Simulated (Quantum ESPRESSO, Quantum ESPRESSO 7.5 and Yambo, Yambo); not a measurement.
## How the form of the self-energy moves the gap of LiH (Fm-3m)

Aim: compare treatments of exchange, screening and correlation for the gap of LiH (Fm-3m).

Program: Quantum ESPRESSO 7.5 and Yambo 5.3.0. Level of theory: PBE and many-body steps on it, plane waves. Results are calculated unless marked as measured.

The database entry behind the starting cell differs from later determinations by our own check (the deuteride, about 0.2 % short), so it need not match the best structure at ambient conditions.

### Step 1. Starting point

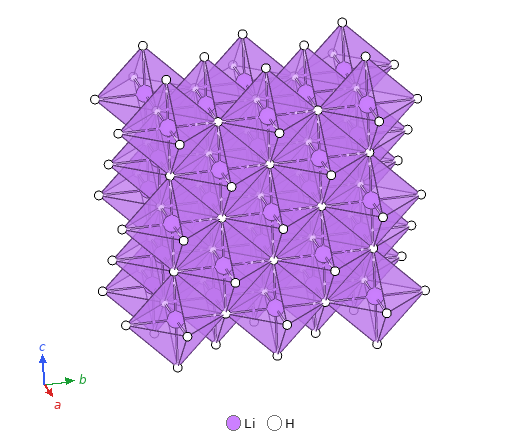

The cell as given, slightly off an axis (lithium purple, hydrogen white). 1×2×2 cells are drawn. This picture shows the conventional cell, with its axes. Some periodic images of atoms are drawn too.

The cell and positions come from the Crystallography Open Database and are kept as given unless a step says otherwise.

### Step 2. Empty states on the mesh, 8×8×8 mesh, 201 bands

This step: Quantum ESPRESSO 7.5; DFT, PBE, plane waves, norm-conserving pseudopotentials.

The sums over transitions need many empty states on a uniform mesh; this step solves for them.

File pw.in:

```
&control
  calculation = 'nscf'
  prefix = 'x'
  outdir = 'o'
  pseudo_dir = 'pseudo'
/
&system
  ibrav = 0
  nat = 2
  ntyp = 2
  ecutwfc = 66.0
  nbnd = 201
  force_symmorphic = .true.
/
&electrons
  conv_thr = 1e-9
  electron_maxstep = 80
  diago_full_acc = .true.
  diago_thr_init = 5e-6
/
ATOMIC_SPECIES
  Li 6.94 Li.upf
  H 1.008 H.upf
CELL_PARAMETERS angstrom
  0.0000000000 2.0367500000 2.0367500000
  2.0367500000 -0.0000000000 2.0367500000
  2.0367500000 2.0367500000 -0.0000000000
ATOMIC_POSITIONS crystal
  Li 0.0000000000 0.0000000000 0.0000000000
  H 0.5000000000 0.5000000000 0.5000000000
K_POINTS automatic
  8 8 8 0 0 0
```

Launch:

```bash
OMP_NUM_THREADS=1 mpirun -n 4 pw.x -nk 4 -in pw.in > pw.out
```

Output:

```text
Program PWSCF v.7.5 starts

     This program is part of the open-source Quantum ESPRESSO suite
     for quantum simulation of materials; please cite
         "P. Giannozzi et al., J. Phys.:Condens. Matter 21 395502 (2009);
         "P. Giannozzi et al., J. Phys.:Condens. Matter 29 465901 (2017);
         "P. Giannozzi et al., J. Chem. Phys. 152 154105 (2020);
     in publications or presentations arising from this work. More details at

     Atomic positions and unit cell read from directory:
     o/x.save/

     Message from routine setup:
[...]
302.4139

          k = 0.1768 0.1768-0.1768 (  1022 PWs)   bands (ev):

[...]
149.5177 149.7541 150.2980 155.3991 155.3991 156.9180 158.8296 158.8296
     [... 14 further rows ...]
   284.0699 289.9371 291.6657 291.6657 293.3523 293.3523 293.5305 294.4332
   295.8906

          k = 0.2652 0.2652-0.2652 (  1035 PWs)   bands (ev):

     [... further k-points ...]

     highest occupied, lowest unoccupied level (ev):     0.3929    3.4149

     XML data file, pseudopotentials, collected wavefunctions

=------------------------------------------------------------------------------=
   JOB DONE.
=------------------------------------------------------------------------------=
```

Wall time 18 s (4 MPI ranks of Arm Neoverse V1, shared host); peak memory 0.26 GiB; 70 s of CPU time.

This step gave:

* gap: 3.022 eV
* k of the valence top: 0, -0.5, -0.5
* k of the conduction bottom: 0, -0.5, -0.5
* least direct gap: 3.022 eV
* k points computed: 29
* lowest point of the top converged band, above the valence top: 285.5624 eV

On this mesh the gap is 3.022 eV.

The density comes from a self-consistent run that is not shown.

### Step 3. Conversion and set-up

This step: Yambo 5.3.0; conversion and set-up on PBE, plane waves, norm-conserving pseudopotentials.

The states are converted to the many-body program's format and the q mesh is built.

Launch:

```bash
(cd o/x.save; p2y > p2y.log; mv SAVE ../..); yambo > setup.log
```

Output:

```text
 Yambo, version 5.3.0

 [02] CORE Variables Setup
 =========================

  [02.01] Unit cells
  ==================

  Cell kind             :  FCC
  Atoms in the cell     :  Li  H
  number of Li atoms    :  1
  number of H  atoms    :  1

  List of atomic masses
  Mass of Li    :  6.940000
  Mass of H     :  1.008000

  List of atomic coordinates    : [cc]
  Li1       :  0.000000  0.000000  0.000000  order 1
  H1       :  3.848900  3.848900  3.848900  order 2

  Alat factors          :  3.848900  3.848900  3.848900 [a.u.]
  Direct lattice volume :  114.0354 [a.u.]
[...]
Q [ 1]         [rlu]:  0.000000  0.000000  0.000000
 Q [ 2]         [rlu]:  0.24483E-17  0.24483E-17  0.12500
 Q [ 3]         [rlu]:  0.25023E-16 -0.27323E-17  0.25000
[...]
Q [ 8]         [rlu]:  0.80210E-17  0.12500      0.37500
 Q [ 9]         [rlu]:  0.34410E-16  0.12500      0.50000
 Q [10]         [rlu]: -0.97931E-17  0.12500     -0.37500
     [... 17 further rows ...]
 Q [28]         [rlu]:  0.125000 -0.500000 -0.375000
 Q [29]         [rlu]:  0.250000 -0.500000 -0.250000

  [03.01] X indexes
  =================

   [03.01.01] Sigma indexes
   ========================

 [06] Game Over & Game summary
```

### Step 4. G0W0, Godby-Needs plasmon pole

Now the one-shot GW correction: screening in the RPA, then the self-energy of the levels asked for.

This step: G0W0 on PBE, plane waves, norm-conserving pseudopotentials.

File gw2.in:

```
HF_and_locXC
gw0
dyson
ppa
em1d
rim_cut
RandQpts= 1000000
RandGvec= 1 RL
EXXRLvcs= 66 Ry
VXCRLvcs= 264 Ry
Chimod= "HARTREE"
% BndsRnXp
 1 | 83 |
%
NGsBlkXp= 17 Ry
% LongDrXp
 1 | 1 | 1 |
%
% GbndRnge
 1 | 83 |
%
DysSolver= "n"
ExtendOut
PPAPntXp= 27.21138 eV
% QPkrange
 21 | 21 | 1 | 4 |
 1 | 1 | 1 | 4 |
%
```

Launch:

```bash
OMP_NUM_THREADS=1 mpirun -n 4 yambo -F gw2.in -J gw2 -C gw2 > gw2.log
```

Output:

```text
 Yambo, version 5.3.0

 [02] CORE Variables Setup
 =========================

  [... cell, symmetries and grids as in the set-up ...]

  [02.05] Energies & Occupations
  ==============================

  [X] === General ===
  [X] Electronic Temperature                        :  0.000000  0.000000 [eV K]
  [X] Bosonic    Temperature                        :  0.000000  0.000000 [eV K]
  [X] Finite Temperature mode                       : no
  [X] El. density                                   :  0.23671E+24 [cm-3]
  [X] Fermi Level                                   :  0.392909 [eV]

  [X] === Gaps and Widths ===
  [X] Conduction Band Min                           :  3.022038 [eV]
  [X] Valence Band Max                              :  0.000000 [eV]
  [X] Filled Bands                                  :  2
  [X] Empty Bands                                   :    3  201
  [X] Direct Gap                                    :  3.022038 [eV]
  [X] Direct Gap localized at k                     :  21
  [X] Indirect Gap                                  :  3.022038 [eV]
  [X] Indirect Gap between kpts                     :  21  21
  [X] Last valence band width                       :  5.253734 [eV]
  [X] 1st conduction band width                     :  12.45368 [eV]

 [03] Transferred momenta grid and indexing
 ==========================================

 IBZ Q-points                                      :  29
 BZ  Q-points                                      :   512

 K/Q-points units:
 rlu = crystal or reduced units; cc = cartesian coordinates; iku = interal k-units

 Q [ 1]         [rlu]:  0.000000  0.000000  0.000000
 Q [ 2]         [rlu]:  0.24483E-17  0.24483E-17  0.12500
 Q [ 3]         [rlu]:  0.25023E-16 -0.27323E-17  0.25000
 Q [ 4]         [rlu]:  0.12904E-16  0.12904E-16  0.37500
 Q [ 5]         [rlu]: -0.97931E-17 -0.97931E-17 -0.50000
 Q [ 6]         [rlu]: -0.72385E-17  0.12500      0.12500
 Q [ 7]         [rlu]:  0.24483E-17  0.12500      0.25000
 Q [ 8]         [rlu]:  0.80210E-17  0.12500      0.37500
 Q [ 9]         [rlu]:  0.34410E-16  0.12500      0.50000
 Q [10]         [rlu]: -0.97931E-17  0.12500     -0.37500
     [... 17 further rows ...]
 Q [28]         [rlu]:  0.125000 -0.500000 -0.375000
 Q [29]         [rlu]:  0.250000 -0.500000 -0.250000

 [04] Coloumb potential Random Integration (RIM)
 ===============================================

  [04.01] RIM initialization
  ==========================

  * Diagonal components only detected *

  8 x (sBL volume)        :  0.033988 [a.u.]
  sBZ random points       :  1000000
  Points outside the sBZ  :   7999624
  RL volume               :  2.175203 [a.u.]
  Integrated volume       :  2.175305 [a.u.]

  [04.02] RIM integrals
  =====================

  Gamma point sphere radius             :  0.058757 [a.u.]
  Points outside the sphere             :   799635
  [Int_sBZ(q=0) 1/q^2]*(Vol_sBZ)^(-1/3) =:  7.763403
                                 should be <:  7.795600

  Summary of Coulomb integrals for non-metallic bands |Q|[au] RIM/Bare

  Q [1] 0.100000E-4 0.995870 * Q [2] 0.176719 1.064378
  Q [6] 0.204058 1.062849 * Q [12] 0.288581 1.025826
  Q [7] 0.338392 1.018699 * Q [3] 0.353439 1.016443
  Q [13] 0.408116 1.012926 * Q [11] 0.444734 1.010601
  Q [22] 0.456287 1.010058 * Q [8] 0.499838 1.008230
  Q [4] 0.530158 1.007314 * Q [14] 0.530158 1.007395
[...]
Q [27] 0.735741 1.003870 * Q [24] 0.763515 1.003627
  Q [26] 0.783699 1.003328 * Q [21] 0.816231 1.003325
  Q [28] 0.841352 1.003151 * Q [20] 0.865744 1.002775
  Q [29] 0.912574 1.002695

 [WARNING] [Xp] User bands 1-83 break level degeneracy

 [05] Dipoles
 ============

  [05.01] Setup: observables and procedures
  =========================================

 [06] Dynamic Dielectric Matrix (PPA)
 ====================================

 [WR./gw2//ndb.pp]---------------------------------------------------------------
  Brillouin Zone Q/K grids (IBZ/BZ)                :    29   512    29   512
  RL vectors                                       :  1459 [WF]
  Coulomb cutoff potential                         : none
  Electronic Temperature                           :  0.000000 [K]
  Bosonic    Temperature                           :  0.000000 [K]
  PPA    diel. fun.  energies                      : Perdew, Burke & Ernzerhof(X)+Perdew, Burke & Ernzerhof(C)
  wavefunctions                                    : Perdew, Burke & Ernzerhof(X)+Perdew, Burke & Ernzerhof(C)
  Global Gauge                                     : length
  X matrix size                                    :  169
  X band range                                     :    1   83
  X e/h energy range                               : -1.000000 -1.000000 [eV]
  X Time ordering                                  : R
  X Hxc Kernel                                     : HARTREE
  X Drude frequency                                :  0.000000  0.000000
  X poles                                          :  100.0000 [o/o]
  RL vectors in the sum                            :  1459
  [r,Vnl] included                                 : yes
  Field direction                                  :  0.577350E-5  0.577350E-5  0.577350E-5
  BZ energy Double Grid                            : no
  BZ energy DbGd points                            : 0
  BZ Q point size factor                           : -1.000000
  X Optical Averaged directions                    : none

 [07] Local Exchange-Correlation + Non-Local Fock
 ================================================

 [VXC] Plane waves :   8363
 [EXS] Plane waves :  1067

 QP @ state[ 1 ] K range:  1  1
 QP @ state[ 1 ] b range:   1   4
 QP @ state[ 2 ] K range:  21  21
 QP @ state[ 2 ] b range:   1   4

 [xc] Functional : Perdew, Burke & Ernzerhof(X)+Perdew, Burke & Ernzerhof(C)
 [xc] LIBXC used to calculate xc functional

 [xc] E_xc :  -2.052842 [Ha]
      E_xc :  -4.105684 [Ry]

  Local XC kind (lXC) : Perdew, Burke & Ernzerhof(X)+Perdew, Burke & Ernzerhof(C)
  Non-Local XC kind (nlXC) : Hartree-Fock

  Corrections @ K [1] :  [eV]
 <1|nlXC|1> = -39.69450  0.18072E-16 <1|lXC|1> = -25.62566 -0.18690E-15
 <2|nlXC|2> = -15.59523  0.49486E-17 <2|lXC|2> = -9.916457 -0.94426E-16
 <3|nlXC|3> = -4.656642  0.45068E-18 <3|lXC|3> = -11.71818 -0.94467E-16
 <4|nlXC|4> = -2.440415 -0.35444E-18 <4|lXC|4> = -8.963783 -0.28336E-15

  Corrections @ K [21] :  [eV]
 <1|nlXC|1> = -39.75562 -0.49041E-17 <1|lXC|1> = -25.70812 -0.10344E-17
 <2|nlXC|2> = -14.46983 -0.90200E-17 <2|lXC|2> = -11.30619  0.18880E-15
 <3|nlXC|3> = -3.748257  0.14762E-17 <3|lXC|3> = -7.647618  0.23605E-16
 <4|nlXC|4> = -2.678134  0.24762E-18 <4|lXC|4> = -8.235377 -0.47204E-16

 [08] Dyson equation: Newton solver
 ==================================

  [08.01] G0W0 (W PPA)
  ====================

  [  GW  ] Bands range     :    1   83
  [GW/PPA] G damping       :  0.100000 [eV]

  QP @ state[ 1 ] K range:  1  1
  QP @ state[ 1 ] b range:   1   4
  QP @ state[ 2 ] K range:  21  21
  QP @ state[ 2 ] b range:   1   4

   Sc/G bands                                       :    1   83
   Sc/G damping                                     :  0.100000 ev
   Sc bands terminator                              : no
   Sx RL components                                 :  1067

   QP @ state[ 1 ] K range                          :  1  1
   QP @ state[ 1 ] b range                          :   1   4
   QP @ state[ 2 ] K range                          :  21  21
   QP @ state[ 2 ] b range                          :   1   4
   GF energies kind                                 : Perdew, Burke & Ernzerhof(X)+Perdew, Burke & Ernzerhof(C)
   GF WF`s kind                                     : Perdew, Burke & Ernzerhof(X)+Perdew, Burke & Ernzerhof(C)
   Xs energies kind                                 : Perdew, Burke & Ernzerhof(X)+Perdew, Burke & Ernzerhof(C)
   Xs WF`s kind                                     : Perdew, Burke & Ernzerhof(X)+Perdew, Burke & Ernzerhof(C)

 [11] Game Over & Game summary
```

This step gave:

* G0W0 gap on the points computed: 4.968 eV
* starting gap on the mesh: 3.022 eV
* k of the valence top: 0, -0.5, -0.5
* k of the conduction bottom: 0, -0.5, -0.5
* least direct G0W0 gap on the computed points: 4.968 eV
* Z at the valence top: 0.7817
* Z at the conduction bottom: 0.8195

The gap on the mesh goes from 3.02 eV to 4.97 eV, a correction of +1.95 eV.

[end of part 1 of 2]

[Paths, hosts, dates, memory and timing lines, banners, echoed tables and standing remarks are left out of the program output.]

[Logs are printed without paths, hosts, clocks, repeated set-up lines and the standing remarks that a program may print on its own settings, such as how far it seeks lower states.]

[Runs of the session that timed out or met a known fault of the program may be left out.]

[Hosts, paths, dates, database ids (printed as entryN), source tags and the programs' standing remarks are cut or masked in the printed files.]
